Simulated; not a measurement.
# CsCaBr3 (Pm-3m): the host for defect calculations, part 3 of 3

Before any defect goes in: CsCaBr3 (Pm-3m) at rest, and how it screens a charge.

Plane-wave PAW DFPT, PBEsol; dielectric tensors, Born charges and zone-centre modes of the host (the session's first sound run).

So far, mean electronic dielectric tensor: step 2 (dielectric tensors of the host) 3.15.

## (6) Defect free supercell at the zone centre

Level of this step: plane-wave PAW DFT, PBEsol; single point of the defect-free host, a test of the k-point sampling.

System of this step: CsCaBr3 (Pm-3m). It takes space group Pm-3m (No. 221, cubic). The conventional cell has a = 5.638 Å, b = 5.638 Å, c = 5.638 Å, α = 90.00°, β = 90.00°, γ = 90.00°. Cs has 12 Br at 3.99 Å nearest. Nearest to Ca lie 6 Br at 2.82 Å. Nearest to Br lie 2 Ca at 2.82 Å and 4 Cs at 3.99 Å. Farther neighbours and most contacts between anions are not listed.

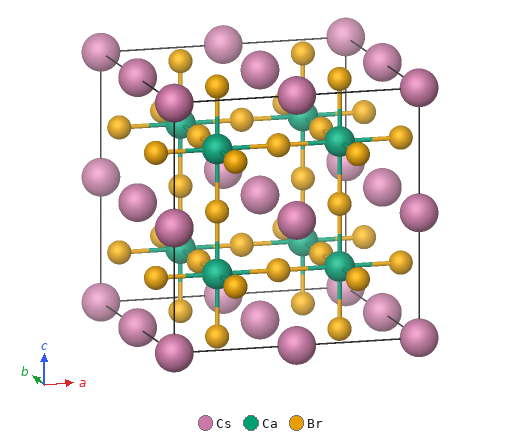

The cell of this step (caesium pink, calcium teal, bromine orange). Some periodic images of atoms are drawn too.

pristine.sampling_gamma/input.yaml

```yaml
crystal:
  lattice:
    - [11.2754948122, 0.0, 0.0]
    - [0.0, 11.2754948122, 0.0]
    - [0.0, 0.0, 11.2754948122]
  atoms:
    - { symbol: Cs, position: [0.0, 0.0, 0.0] }
    - { symbol: Ca, position: [0.25, 0.25, 0.25] }
    - { symbol: Br, position: [0.25, 0.0, 0.25] }
    - { symbol: Br, position: [0.0, 0.25, 0.25] }
    - { symbol: Br, position: [0.25, 0.25, 0.0] }
    - { symbol: Cs, position: [0.0, 0.0, 0.5] }
    - { symbol: Ca, position: [0.25, 0.25, 0.75] }
    - { symbol: Br, position: [0.25, 0.0, 0.75] }
    - { symbol: Br, position: [0.0, 0.25, 0.75] }
    - { symbol: Br, position: [0.25, 0.25, 0.5] }
    - { symbol: Cs, position: [0.0, 0.5, 0.0] }
    - { symbol: Ca, position: [0.25, 0.75, 0.25] }
    - { symbol: Br, position: [0.25, 0.5, 0.25] }
    - { symbol: Br, position: [0.0, 0.75, 0.25] }
    - { symbol: Br, position: [0.25, 0.75, 0.0] }
    - { symbol: Cs, position: [0.0, 0.5, 0.5] }
    - { symbol: Ca, position: [0.25, 0.75, 0.75] }
    - { symbol: Br, position: [0.25, 0.5, 0.75] }
    - { symbol: Br, position: [0.0, 0.75, 0.75] }
    - { symbol: Br, position: [0.25, 0.75, 0.5] }
    - { symbol: Cs, position: [0.5, 0.0, 0.0] }
    - { symbol: Ca, position: [0.75, 0.25, 0.25] }
    - { symbol: Br, position: [0.75, 0.0, 0.25] }
    - { symbol: Br, position: [0.5, 0.25, 0.25] }
    - { symbol: Br, position: [0.75, 0.25, 0.0] }
    - { symbol: Cs, position: [0.5, 0.0, 0.5] }
    - { symbol: Ca, position: [0.75, 0.25, 0.75] }
    - { symbol: Br, position: [0.75, 0.0, 0.75] }
    - { symbol: Br, position: [0.5, 0.25, 0.75] }
    - { symbol: Br, position: [0.75, 0.25, 0.5] }
    - { symbol: Cs, position: [0.5, 0.5, 0.0] }
    - { symbol: Ca, position: [0.75, 0.75, 0.25] }
    - { symbol: Br, position: [0.75, 0.5, 0.25] }
    - { symbol: Br, position: [0.5, 0.75, 0.25] }
    - { symbol: Br, position: [0.75, 0.75, 0.0] }
    - { symbol: Cs, position: [0.5, 0.5, 0.5] }
    - { symbol: Ca, position: [0.75, 0.75, 0.75] }
    - { symbol: Br, position: [0.75, 0.5, 0.75] }
    - { symbol: Br, position: [0.5, 0.75, 0.75] }
    - { symbol: Br, position: [0.75, 0.75, 0.5] }
basis:
  ecutwfc: 420
  xc_grid: 2
hamiltonian:
  xc: pbesol
kpoints:
  mp_grid: { grid: [1, 1, 1] }
scf:
  occupations: { method: fermi_dirac, width: 0.01 }
  max_iter: 100
  lower_state_search: "off"
checkpoint:
  write: "../pristine.sampling_gamma.run"
  compress: false
  write_wavefunctions: false
  write_every: 100000
```

Command:

```bash
dft run input.yaml --threads 4 --pin off --max-ram 9420MiB --backend cpu --events-out ev --progress --plain --runs-dir out
```

Numbers of over 12 decimals in the logs are rounded to 6 here.

Log:

```text
[...]
Crystal: 40 atoms, lattice volume = 1433.530 Å³
Basis set: ecut = 420 eV, 28113 PW (Γ), exchange–correlation on 160×160×160 points (8 copies of the dense FFT grid, shifted against one another)
Bands: 200, of which v1, the nominal top of the filled ones, is band 160 counted from 1 (159 counted from 0)
Symmetry: 384 space group operations
[...]
k-points: 1
[...]
SCF iter   1: F=—  HF=-124790.242466 eV  |F-HF|=—  |Δ(HF+E_count)|=         —  Δρ=1.66e-3  dr2=4.57e-2  ethr=1.77e-3  ⟨swp⟩=13.0  Hψ=1269  notcnv=0  defer=10
[...]
SCF iter   7: F=-124790.237643 eV  HF=-124790.237643 eV  |F-HF|=1.08e-8  |Δ(HF+E_count)|=   4.02e-7  Δρ=5.86e-7  dr2=8.14e-9  ethr=3.13e-11  ⟨swp⟩=3.0  Hψ=431  notcnv=0
SCF 1 converged in 7 iterations: F = -124790.237643 eV  dr2 = 8.14e-9
[...]
SCF converged after 7 iterations
Free energy (F): -124790.237643 eV
[...]
Internal energy: -124790.237643 eV  (E = F + TS)
E sigma→0 (E₀):  -124790.237643 eV
Fermi energy:    4.667004 eV
[...]
```

Elapsed: 5.4 s, on 4 threads of Arm Neoverse V1, shared host; peak memory 1.2 GiB.

## (7) Defect free supercell at the quarter point

The supercell is run at one point off the zone centre, to see how far that sampling misses the dense mesh.

pristine.sampling_quarter/input.yaml, as its differences from pristine.sampling_gamma/input.yaml of step 6:

```diff
@@ -52,3 +52,3 @@
 kpoints:
-  mp_grid: { grid: [1, 1, 1] }
+  mp_grid: { grid: [1, 1, 1], shift: [0.25, 0.25, 0.25] }
 scf:
@@ -58,3 +58,3 @@
 checkpoint:
-  write: "../pristine.sampling_gamma.run"
+  write: "../pristine.sampling_quarter.run"
   compress: false
```

Log:

```text
[...]
Crystal: 40 atoms, lattice volume = 1433.530 Å³
Basis set: ecut = 420 eV, 28113 PW (Γ), exchange–correlation on 160×160×160 points (8 copies of the dense FFT grid, shifted against one another)
Bands: 200, of which v1, the nominal top of the filled ones, is band 160 counted from 1 (159 counted from 0)
Symmetry: 96 space group operations
k-points: 1
[...]
SCF iter   1: F=—  HF=-124790.994652 eV  |F-HF|=—  |Δ(HF+E_count)|=         —  Δρ=1.87e-3  dr2=6.44e-2  ethr=1.77e-3  ⟨swp⟩=15.0  Hψ=1160  notcnv=0  defer=4
[...]
SCF iter   6: F=-124790.978186 eV  HF=-124790.978186 eV  |F-HF|=7.39e-8  |Δ(HF+E_count)|=   5.05e-6  Δρ=1.89e-6  dr2=8.43e-8  ethr=3.13e-11  ⟨swp⟩=2.0  Hψ=557  notcnv=0
SCF 1 converged in 6 iterations: F = -124790.978186 eV  dr2 = 8.43e-8
[...]
SCF converged after 6 iterations
Free energy (F): -124790.978186 eV
[...]
Internal energy: -124790.978186 eV  (E = F + TS)
E sigma→0 (E₀):  -124790.978186 eV
Fermi energy:    4.819343 eV
[...]
```

Run time: 5.1 s. Hardware: 4 threads; peak memory 1.9 GiB; 19 s of CPU time.

## (8) Summary of results

```yaml
electronic_dielectric_constant: 3.15
static_dielectric_constant: 14.79
gap_on_the_k_mesh_of_the_response_run_pbesol: 4.41 eV
supercell_relaxed_in_its_symmetry_less_the_displaced_and_relaxed_one: 0.362 eV
energy_an_atom_at_the_zone_centre_alone_less_that_on_the_dense_mesh: 0.018 eV
energy_an_atom_at_one_point_at_less_that_on_the_dense_mesh: 0.000 eV
```

In words: Step 4: The energy fell by 0.567 eV from the randomly displaced start; against the sites as typed, Br8 ends farthest off, by 0.51 Å, once the mean shift is taken out. The symmetric structure is not the lowest in this supercell: displaced atoms fall into a lower one. The k-mesh can miss the band edges, so this gap is an upper bound at this level. All at zero temperature.

[Logs are printed without paths, hosts, clocks, repeated set-up lines and the standing remarks that a program may print on its own settings, such as how far it seeks lower states.]

[Hosts, paths, dates, database ids (printed as entryN), source tags and the programs' standing remarks are cut or masked in the printed files.]

[Runs of the host that timed out are not shown.]

[For some hosts the program warned that the k-mesh of the response run may be too coarse for force constants and the static dielectric constant; such warnings are not always shown.]
